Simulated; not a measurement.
**Run report: BiTeBr, geometry relaxation**

The run: geometry relaxation of BiTeBr (3 atoms in the cell). Method and program: DFT PBEsol, scalar-relativistic, plane waves, PAW, no spin polarisation.

The structure derives from a Materials Project entry. Figures and captions count atoms from 1; the log counts them from 0 in places.

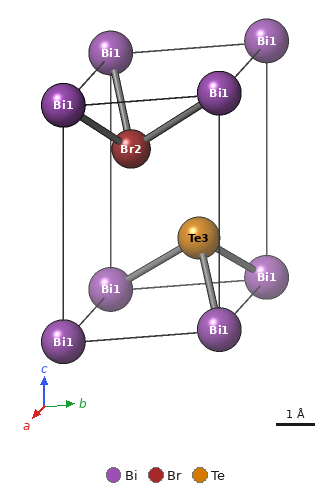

The structure as given in the input (ball-and-stick view of the cell of the calculation, seen at an oblique angle; atoms are numbered from 1 in the order of the input). An atom can appear more than once, as a periodic image. Near neighbours in the periodic cell (some may lie outside the picture): Bi has 3 Br at 3.12 Å and 3 Te at 3.04 Å; Br has 3 Bi at 3.12 Å; Te has 3 Bi at 3.04 Å.

**Input file**
```yaml
crystal:
  lattice:
    - [4.3150425218, 0.0, 0.0]
    - [-2.1575212609, 3.7369364423, 0.0]
    - [0.0, 0.0, 6.7906871783]
  atoms:
    - { symbol: Bi, position: [0.0, 0.0, 0.0061141685] }
    - { symbol: Br, position: [0.6666666667, 0.3333333333, 0.7306312297] }
    - { symbol: Te, position: [0.3333333333, 0.6666666667, 0.2632546018] }
basis:
  ecutwfc: 420
  ecutrho_ratio: 4
kpoints:
  mp_grid: { grid: [6, 6, 4] }
hamiltonian:
  xc: pbesol
scf:
  occupations: { method: gaussian, width: 0.05 }
output:
  forces: true
  stress: true
  eigenvalues: true
relax:
  f_tol: 0.02
  max_steps: 40
  cell: { stress_tol: 0.2, fix: [volume] }
```

Hardware: 4 threads of Arm Neoverse V1, 24 GiB of memory available, shared host.

Run as:
```bash
dft run input.yaml --threads 4 --pin off --max-ram 8192MiB --backend cpu --events-out ev --progress --plain --runs-dir out
```

**Output**
```
Engine: dft, aarch64-unknown-linux-gnu
Pseudopotentials: kind: paw
Pseudopotential: Bi, paw, valence charge 15, recommended cutoff 420 eV (normal), Bi.paw
Pseudopotential: Br, paw, valence charge 7, recommended cutoff 420 eV (normal), Br.paw
Pseudopotential: Te, paw, valence charge 16, recommended cutoff 420 eV (normal), Te.paw
Functional definition: PBEsol
  exchange = pbesol_x
  correlation = pbesol_c
Crystal: 3 atoms, lattice volume = 109.500 Å³
Basis set: ecut = 420 eV, 2153 PW (Γ), exchange–correlation on 60×60×96 points (8 copies of the dense FFT grid, shifted against one another)
Bands: 23, of which v1, the nominal top of the filled ones, is band 19 counted from 1 (18 counted from 0)
Symmetry: 6 space group operations
Space group: P3m1 (ITA 156), of the structure as read, at distance tolerance 4.8e-5 Å
k-points: 24 of 144 (time reversal used)
Non-local potential: Bi, projectors of the file, l = 0: 2, l = 1: 2, l = 2: 2, l = 3: 2
Non-local potential: Br, projectors of the file, l = 0: 2, l = 1: 2, l = 2: 2
Non-local potential: Te, projectors of the file, l = 0: 2, l = 1: 2, l = 2: 2, l = 3: 2
PAW form: soft (Blöchl's): semilocal exchange-correlation on the pseudo side does not see the compensation charge
PAW frozen core: Bi, regenerated for the run's functional, and the local potential with it (the file was generated under x = pbe(κ = 0.804, μ = 0.2195149727645171), c = pbe(β = 0.06672455060314922))
PAW frozen core: Br, regenerated for the run's functional, and the local potential with it (the file was generated under x = pbe(κ = 0.804, μ = 0.2195149727645171), c = pbe(β = 0.06672455060314922))
PAW frozen core: Te, regenerated for the run's functional, and the local potential with it (the file was generated under x = pbe(κ = 0.804, μ = 0.2195149727645171), c = pbe(β = 0.06672455060314922))
PAW one-centre angular grid: Bi, 590 points (default); XC on 64 Gauss nodes
PAW one-centre angular grid: Br, 110 points (default); XC on 64 Gauss nodes
PAW one-centre angular grid: Te, 590 points (default); XC on 64 Gauss nodes
Initial density: superposition of atomic densities (neutral atoms: chi_scale 0, normalization atom), corrected by the library's trained network
Initial wavefunctions: pseudopotential atomic-orbital guess
Functional: x = pbesol(κ = 0.804, μ = 0.12345679012345678), c = pbesol(β = 0.046)
SCF iter   1: F=—  HF=-21881.381885 eV  |F-HF|=—  |Δ(HF+E_count)|=         —  Δρ=1.88e-3  dr2=7.85e-3  ethr=1.77e-3  ⟨swp⟩=7.2  Hψ=2823  notcnv=0
preconditioner: auto → Resta (q_TF=auto, 2.287 Å⁻¹)  ε∞=4.0  [insulator: Δε(μ)=1.181 eV  Ē_g=8.712 eV  σ=0.050 eV  W_gap=1.00  n_scr=22 (ndim 8)  ℏωp=15.1 eV  f_vac=0.069  D(μ)=0.00/eV (n_scr^D=0)  ε∞_Penn≈4.0]
SCF iter   2: F=—  HF=-21881.378338 eV  |F-HF|=—  |Δ(HF+E_count)|=   3.55e-3  Δρ=9.70e-4  dr2=9.46e-4  ethr=2.06e-5  ⟨swp⟩=2.1  Hψ=1046  notcnv=0
SCF iter   3: F=—  HF=-21881.378459 eV  |F-HF|=—  |Δ(HF+E_count)|=   1.20e-4  Δρ=3.89e-4  dr2=1.70e-4  ethr=2.49e-6  ⟨swp⟩=2.6  Hψ=1022  notcnv=0
SCF iter   4: F=—  HF=-21881.378561 eV  |F-HF|=—  |Δ(HF+E_count)|=   1.02e-4  Δρ=1.12e-4  dr2=2.02e-5  ethr=4.47e-7  ⟨swp⟩=2.0  Hψ=687  notcnv=0
SCF iter   5: F=—  HF=-21881.378584 eV  |F-HF|=—  |Δ(HF+E_count)|=   2.32e-5  Δρ=2.18e-5  dr2=8.52e-7  ethr=5.32e-8  ⟨swp⟩=2.0  Hψ=737  notcnv=0
SCF iter   6: F=—  HF=-21881.378585 eV  |F-HF|=—  |Δ(HF+E_count)|=   1.51e-6  Δρ=9.02e-6  dr2=1.65e-7  ethr=2.63e-10  ⟨swp⟩=8.2  Hψ=3150  notcnv=0
SCF iter   7: F=-21881.378586 eV  HF=-21881.378586 eV  |F-HF|=2.86e-8  |Δ(HF+E_count)|=   2.13e-7  Δρ=2.57e-6  dr2=1.58e-8  ethr=2.63e-10  ⟨swp⟩=6.0  Hψ=2381  notcnv=0
SCF 1 converged in 7 iterations: F = -21881.378586 eV  dr2 = 1.58e-8
  greatest PAW one-centre occupation: 0.998 electrons in one spin orbital (limit 2), on the Te atom at site 2 (counted from 0), in its partial waves of l = 2
relax step   1: F+E_penalty+E_count = -21881.37858562 eV  Δ(F+E_penalty+E_count) = +0.000e0 eV  max|allowed force component| = 1.789e-1 eV/Å  Δτ_max = 0.0000 Å  P = -1.372 GPa  Ω = 109.500 Å³  fix = [volume]  reactions: volume -1.372 GPa  (7 SCF iters, dr2 threshold 1.00e-7 eV, accepted)
Initial density: handed on by an earlier stage of this run
Initial wavefunctions: those handed on with the density
iter 1 solved again at ethr=4.70e-6 eV; its pass at ethr=3.10e-3 eV (dr2=1.79e-3 eV) is discarded
SCF iter   1: F=—  HF=-21881.382009 eV  |F-HF|=—  |Δ(HF+E_count)|=         —  Δρ=1.36e-3  dr2=1.73e-3  ethr=4.70e-6  ⟨swp⟩=3.2  Hψ=3476  notcnv=0
preconditioner: auto → Resta (q_TF=auto, 2.287 Å⁻¹)  ε∞=3.9  [insulator: Δε(μ)=1.236 eV  Ē_g=8.826 eV  σ=0.050 eV  W_gap=1.00  n_scr=22 (ndim 8)  ℏωp=15.1 eV  f_vac=0.079  D(μ)=0.00/eV (n_scr^D=0)  ε∞_Penn≈3.9]
SCF iter   2: F=—  HF=-21881.381629 eV  |F-HF|=—  |Δ(HF+E_count)|=   3.80e-4  Δρ=7.29e-4  dr2=4.80e-4  ethr=4.55e-6  ⟨swp⟩=1.9  Hψ=598  notcnv=0
SCF iter   3: F=—  HF=-21881.381517 eV  |F-HF|=—  |Δ(HF+E_count)|=   1.11e-4  Δρ=1.51e-4  dr2=5.96e-5  ethr=1.26e-6  ⟨swp⟩=2.0  Hψ=739  notcnv=0
SCF iter   4: F=—  HF=-21881.381521 eV  |F-HF|=—  |Δ(HF+E_count)|=   3.56e-6  Δρ=4.95e-5  dr2=3.59e-6  ethr=1.57e-7  ⟨swp⟩=2.3  Hψ=806  notcnv=0
SCF iter   5: F=—  HF=-21881.381522 eV  |F-HF|=—  |Δ(HF+E_count)|=   1.50e-6  Δρ=1.22e-5  dr2=3.01e-7  ethr=9.44e-9  ⟨swp⟩=2.0  Hψ=777  notcnv=0
SCF iter   6: F=-21881.381523 eV  HF=-21881.381523 eV  |F-HF|=1.41e-8  |Δ(HF+E_count)|=   1.62e-7  Δρ=3.46e-6  dr2=1.78e-8  ethr=7.89e-10  ⟨swp⟩=6.5  Hψ=2562  notcnv=0
SCF 2 converged in 6 iterations: F = -21881.381523 eV  dr2 = 1.78e-8
relax step   2: F+E_penalty+E_count = -21881.38152259 eV  Δ(F+E_penalty+E_count) = -2.937e-3 eV  max|allowed force component| = 2.166e-1 eV/Å  Δτ_max = 0.0544 Å  P = -0.307 GPa  Ω = 109.500 Å³  energy of the carried Pulay correction = -7.413e-18 eV  fix = [volume]  reactions: volume -0.307 GPa  (6 SCF iters, dr2 threshold 3.00e-7 eV, accepted)
Basis set: ecut = 420 eV, 2165 PW (Γ), exchange–correlation on 60×60×96 points (8 copies of the dense FFT grid, shifted against one another)
iter 1 solved again at ethr=2.99e-6 eV; its pass at ethr=3.10e-3 eV (dr2=1.14e-3 eV) is discarded
SCF iter   1: F=—  HF=-21881.385726 eV  |F-HF|=—  |Δ(HF+E_count)|=         —  Δρ=5.93e-4  dr2=1.07e-3  ethr=2.99e-6  ⟨swp⟩=2.1  Hψ=3198  notcnv=0
preconditioner: auto → Resta (q_TF=auto, 2.287 Å⁻¹)  ε∞=3.9  [insulator: Δε(μ)=1.244 eV  Ē_g=8.796 eV  σ=0.050 eV  W_gap=1.00  n_scr=22 (ndim 8)  ℏωp=15.1 eV  f_vac=0.075  D(μ)=0.00/eV (n_scr^D=0)  ε∞_Penn≈3.9]
SCF iter   2: F=—  HF=-21881.385509 eV  |F-HF|=—  |Δ(HF+E_count)|=   2.17e-4  Δρ=3.34e-4  dr2=1.92e-4  ethr=2.80e-6  ⟨swp⟩=1.3  Hψ=559  notcnv=0
SCF iter   3: F=—  HF=-21881.385468 eV  |F-HF|=—  |Δ(HF+E_count)|=   4.04e-5  Δρ=1.09e-4  dr2=4.01e-5  ethr=5.06e-7  ⟨swp⟩=2.0  Hψ=719  notcnv=0
SCF iter   4: F=—  HF=-21881.385460 eV  |F-HF|=—  |Δ(HF+E_count)|=   8.26e-6  Δρ=3.48e-5  dr2=2.09e-6  ethr=1.06e-7  ⟨swp⟩=2.5  Hψ=796  notcnv=0
SCF iter   5: F=-21881.385461 eV  HF=-21881.385460 eV  |F-HF|=1.22e-7  |Δ(HF+E_count)|=   3.74e-7  Δρ=1.25e-5  dr2=2.17e-7  ethr=7.89e-10  ⟨swp⟩=7.9  Hψ=2878  notcnv=0
SCF 3 converged in 5 iterations: F = -21881.385461 eV  dr2 = 2.17e-7
relax step   3: F+E_penalty+E_count = -21881.38546058 eV  Δ(F+E_penalty+E_count) = -3.938e-3 eV  max|allowed force component| = 1.859e-2 eV/Å  Δτ_max = 0.0176 Å  P = -0.637 GPa  Ω = 109.500 Å³  energy of the carried Pulay correction = +4.942e-18 eV  fix = [volume]  reactions: volume -0.637 GPa  (5 SCF iters, dr2 threshold 3.00e-7 eV, accepted)
Initial wavefunctions: pseudopotential atomic-orbital guess (no wavefunctions were taken with the density)
iter 1 solved again at ethr=5.40e-7 eV; its pass at ethr=3.10e-3 eV (dr2=2.05e-4 eV) is discarded
SCF iter   1: F=—  HF=-21881.385429 eV  |F-HF|=—  |Δ(HF+E_count)|=         —  Δρ=3.41e-5  dr2=2.52e-7  ethr=5.40e-7  ⟨swp⟩=3.6  Hψ=4432  notcnv=0
eigensolver tolerance schedule: the retry pair's looser diagonalisation over-reported the residual by 813.88 of it (diagonalisation noise at 0.17 of the residual, at the tolerance the schedule requests for it); recorded, not acted on — ethr = c·dr2/N_el stays at c = 1.0e-1
preconditioner: auto → Resta (q_TF=auto, 2.287 Å⁻¹)  ε∞=3.9  [insulator: Δε(μ)=1.248 eV  Ē_g=8.801 eV  σ=0.050 eV  W_gap=1.00  n_scr=22 (ndim 8)  ℏωp=15.1 eV  f_vac=0.076  D(μ)=0.00/eV (n_scr^D=0)  ε∞_Penn≈3.9]
SCF iter   2: F=—  HF=-21881.385446 eV  |F-HF|=—  |Δ(HF+E_count)|=   1.75e-5  Δρ=1.77e-5  dr2=9.03e-8  ethr=6.63e-10  ⟨swp⟩=3.2  Hψ=1240  notcnv=0
SCF iter   3: F=—  HF=-21881.385452 eV  |F-HF|=—  |Δ(HF+E_count)|=   5.74e-6  Δρ=3.25e-6  dr2=2.08e-8  ethr=2.38e-10  ⟨swp⟩=2.9  Hψ=985  notcnv=0
SCF iter   4: F=—  HF=-21881.385452 eV  |F-HF|=—  |Δ(HF+E_count)|=   1.93e-8  Δρ=1.87e-6  dr2=1.98e-9  ethr=5.48e-11  ⟨swp⟩=2.0  Hψ=698  notcnv=0
SCF iter   5: F=-21881.385452 eV  HF=-21881.385452 eV  |F-HF|=1.96e-10  |Δ(HF+E_count)|=   5.39e-8  Δρ=4.52e-7  dr2=4.80e-10  ethr=1.26e-12  ⟨swp⟩=6.7  Hψ=2691  notcnv=0
SCF 4 converged in 5 iterations: F = -21881.385452 eV  dr2 = 4.80e-10
relax step   4: F+E_penalty+E_count = -21881.38545204 eV  Δ(F+E_penalty+E_count) = +8.537e-6 eV  max|allowed force component| = 1.858e-2 eV/Å  Δτ_max = 0.0000 Å  P = -0.637 GPa  Ω = 109.500 Å³  fix = [volume]  reactions: volume -0.637 GPa  stress off target by 1.19e-1 GPa on what of the cell is left free  SCF on the basis re-selected at this cell (its energy is not comparable with the rows above)  (5 SCF iters)
```

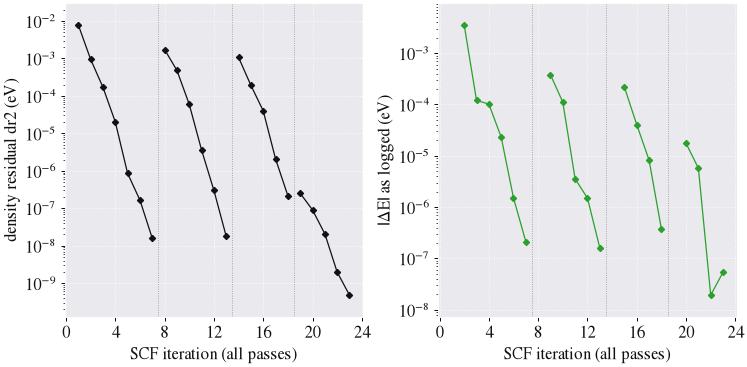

Convergence of the self-consistent field: density residual dr2 and size of the energy change against the SCF iteration. The dotted lines part the SCF passes of the relaxation: geometry steps, rejected trials and re-solves on a re-selected basis. The passes take 7, 6, 5 and 5 iterations.

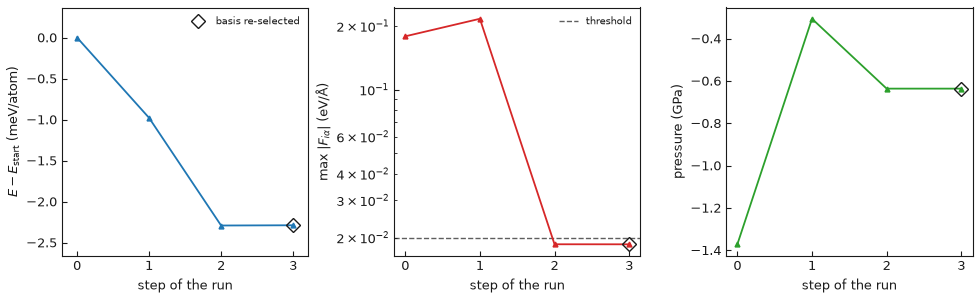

Progress of the relaxation, step by step (the first geometry is step 0 here and step 1 in the log).

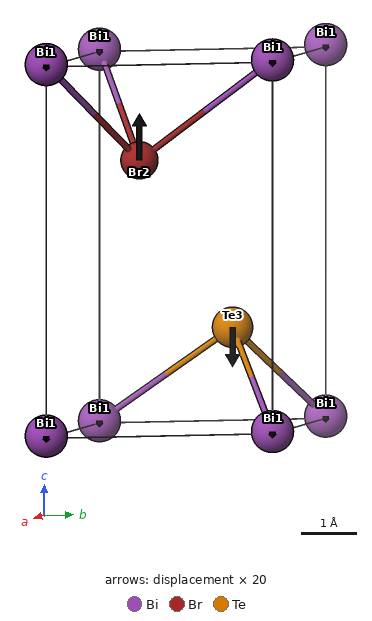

The starting structure with the displacements (without the part carried along by the change of the cell) as black arrows, magnified 20 times (ball-and-stick view of the cell of the calculation, seen at an oblique angle). Br2 moves most relative to the cell: 0.043 Å. By element the largest moves are Br 0.043 Å, Te 0.037 Å, Bi 0.006 Å. The drawn cell changes at constant volume: a = b 4.315 → 4.301 Å (−0.3 %), c 6.791 → 6.834 Å (+0.6 %). Among the contacts that change: Bi1–Br2 3.115 → 3.086 Å, Bi1–Te3 3.042 → 3.025 Å. The space group stays P3m1 (No. 156). Over 2 geometry steps the energy falls by 2.3 meV per atom. The largest force component goes from 0.18 to 0.019 eV/Å. The pressure goes from −1.37 to −0.64 GPa. A last SCF at the same geometry on a re-selected plane-wave basis shifts the energy by +0.0 meV per atom. (Atoms are counted from 1 in the order of the input.)

```
basis re-selected at this cell: Δ(F+E_penalty+E_count) = +8.537e-6 eV, ΔP = +0.000 GPa vs the last step (what re-selecting the basis moved, of the pressure what is left beyond the Pulay correction that the steps carried, after the strain that the cell walked since its last selection, with what the two solves' SCF thresholds leave and, on support functions, any second-order correction that the steps lacked; it is no measure of the basis error at this ecutwfc). This SCF's stress stands 1.19e-1 GPa from its target on what of the cell is left free (relax.cell.stress_tol is 2.00e-1 GPa) and its largest allowed force component is 1.86e-2 eV/Å (relax.f_tol is 2.00e-2 eV/Å): within both
SCF converged after 5 iterations
Free energy (F): -21881.385452 eV
Harris-Foulkes:  -21881.385452 eV  (|F-HF|=1.96e-10)
Internal energy: -21881.385452 eV  (E = F + TS)
E sigma→0 (E₀):  -21881.385452 eV
Fermi energy:    6.054512 eV
--- Per-component energies (eV) ---
  E_band       = -466.468172
  E_kinetic    = 614.414715
  E_local      = -3834.986173  (includes V_loc(G=0)·N_el)
  E_nonlocal   = 326.262244
  E_hartree    = 1729.088214
  E_xc         = -534.816947
  E_vxc        = -351.471529  (∫ρ·V_xc dr)
  E_paw        = -17296.614203  (= ΣΔE_a)
  E_vpaw       = -678.862312  (= ΣTr[D̂ρ^β])
  E_aug_tail   = -0.000646  (compensation charges beyond the density's cutoff)
  E_ewald      = -2885.289494
  E_core_change = 0.556838  (= ΣΔE_core)
  E_smearing   = -0.000000  (= −TS)
  E_closure    = -0.000000  (closes the sum)
  Σ components = -21881.385452   (vs F -21881.385452, Δ=0.00e0)
--- Forces (eV/Å), atoms counted from 1 ---
  atom   1  Bi    -0.00000000    -0.00000000    -0.01857491
  atom   2  Br     0.00000000     0.00000000     0.00878616
  atom   3  Te     0.00000000    -0.00000000     0.00979912
  max |Σ_I F_I| component: 1.04e-5 eV/Å
--- Stress (GPa, compression-positive) ---
       -0.696044      -0.000000       0.000000
        0.000000      -0.696044      -0.000000
        0.000000      -0.000000      -0.517710
  P = ⅓ Tr σ = -0.6366 GPa (-6.366 kbar)
--- Band table (eV; the first three rows and the last of 24) ---
  k-point 0: bands = ["-30.3302", "-30.3302", "-30.3136", "-30.3136", "-30.3057", "-16.9766", "-16.9766", "-16.9677", "-16.9621", "-16.9621", "-8.9082", "-6.3699", "-2.7735", "3.6037", "3.6823", "3.6823", "4.7682", "4.9538", "4.9538", "7.0448", "7.9286", "7.9286", "11.6824"]
  k-point 1: bands = ["-30.3302", "-30.3302", "-30.3136", "-30.3136", "-30.3057", "-16.9765", "-16.9765", "-16.9677", "-16.9621", "-16.9621", "-8.8964", "-6.4180", "-2.6829", "3.2969", "3.6738", "3.6738", "4.9922", "4.9922", "5.1163", "6.8796", "7.8451", "7.8451", "11.8438"]
  k-point 2: bands = ["-30.3302", "-30.3302", "-30.3136", "-30.3136", "-30.3057", "-16.9765", "-16.9765", "-16.9677", "-16.9621", "-16.9621", "-8.8844", "-6.4651", "-2.5914", "3.0620", "3.6656", "3.6656", "5.0316", "5.0316", "5.4304", "6.6786", "7.7624", "7.7624", "11.7433"]
  k-point 23: bands = ["-30.3294", "-30.3292", "-30.3139", "-30.3138", "-30.3048", "-16.9816", "-16.9775", "-16.9614", "-16.9612", "-16.9573", "-8.4746", "-4.8010", "-4.4299", "1.5824", "1.9130", "2.0535", "4.2561", "4.6705", "5.0321", "7.8188", "8.6886", "9.0805", "12.5932"]
--- Relaxed structure (3 steps of the walk, 3 accepted, 1 SCFs on fresh bases) ---
  F+E_penalty+E_count = -21881.38545204 eV   max|allowed force component| = 1.858e-2 eV/Å   (the final SCF, on the basis selected at the relaxed cell)
  cell:  # Å, volume = 109.5001 Å³
    - [4.3014985295141335, 1.8528892019243524e-33, 1.5084247840902121e-18]
    - [-2.1507492647570667, 3.7252070009006464, -7.542123920451077e-19]
    - [2.3738447046550007e-18, -2.9159367219980008e-33, 6.833517745568943]
  atoms:
    - { symbol: Bi, position: [-1.6444174019381302e-19, 1.6033941550062473e-34, 0.005172987417531266] }
    - { symbol: Br, position: [0.6666666666666666, 0.33333333333333337, 0.7369890160554479] }
    - { symbol: Te, position: [0.33333333333333337, 0.6666666666666667, 0.2578379965270209] }
```

**Trajectory as extended XYZ (Å, eV, eV/Å), 4 frames, from step=1 to step=4**
```
3
Lattice="4.3150 0.0000 0.0000 -2.1575 3.7369 0.0000 0.0000 0.0000 6.7907" Properties=species:S:1:pos:R:3:forces:R:3 step=1 energy=-21881.37859 pressure_GPa=-1.37
Bi    0.0000    0.0000    0.0415    0.0000   0.0000   0.0331
Br    2.1575    1.2456    4.9615    0.0000   0.0000   0.1458
Te    0.0000    2.4913    1.7877    0.0000   0.0000  -0.1789
3
Lattice="4.3085 0.0000 0.0000 -2.1543 3.7313 0.0000 0.0000 0.0000 6.8113" Properties=species:S:1:pos:R:3:forces:R:3 step=2 energy=-21881.38152 pressure_GPa=-0.31
Bi    0.0000    0.0000    0.0461    0.0000   0.0000  -0.2166
Br    2.1543    1.2438    5.0267    0.0000   0.0000   0.0017
Te    0.0000    2.4875    1.7385    0.0000   0.0000   0.2149
3
Lattice="4.3015 0.0000 0.0000 -2.1507 3.7252 0.0000 0.0000 0.0000 6.8335" Properties=species:S:1:pos:R:3:forces:R:3 step=3 energy=-21881.38546 pressure_GPa=-0.64
Bi    0.0000    0.0000    0.0353    0.0000   0.0000  -0.0185
Br    2.1507    1.2417    5.0362    0.0000   0.0000   0.0088
Te    0.0000    2.4835    1.7619    0.0000   0.0000   0.0098
3
Lattice="4.3015 0.0000 0.0000 -2.1507 3.7252 0.0000 0.0000 0.0000 6.8335" Properties=species:S:1:pos:R:3:forces:R:3 step=4 energy=-21881.38545 pressure_GPa=-0.64
Bi    0.0000    0.0000    0.0353    0.0000   0.0000  -0.0186
Br    2.1507    1.2417    5.0362    0.0000   0.0000   0.0088
Te    0.0000    2.4835    1.7619    0.0000   0.0000   0.0098
```

**Results in brief**

| quantity | value |
| --- | --- |
| outcome | converged |
| space group (tolerance 0.01 Å) | P3m1 (156) |
| electrons treated | 38 |
| free energy | −21881.3855 eV |
| Fermi energy | 6.055 eV |
| gap on the k-point mesh | 1.25 eV |
| pressure | −0.64 GPa |
| final volume | 109.50 Å³ |
| largest force (length of the vector) at the end | 0.019 eV/Å |
| final cell | a = 4.301 Å, b = 4.301 Å, c = 6.834 Å, α = 90.00°, β = 90.00°, γ = 120.00° |
| wall time | 7.7 s (CPU time 28 s) |
| peak memory | 0.42 GiB |

Spin–orbit coupling is left out, which matters for Bi.
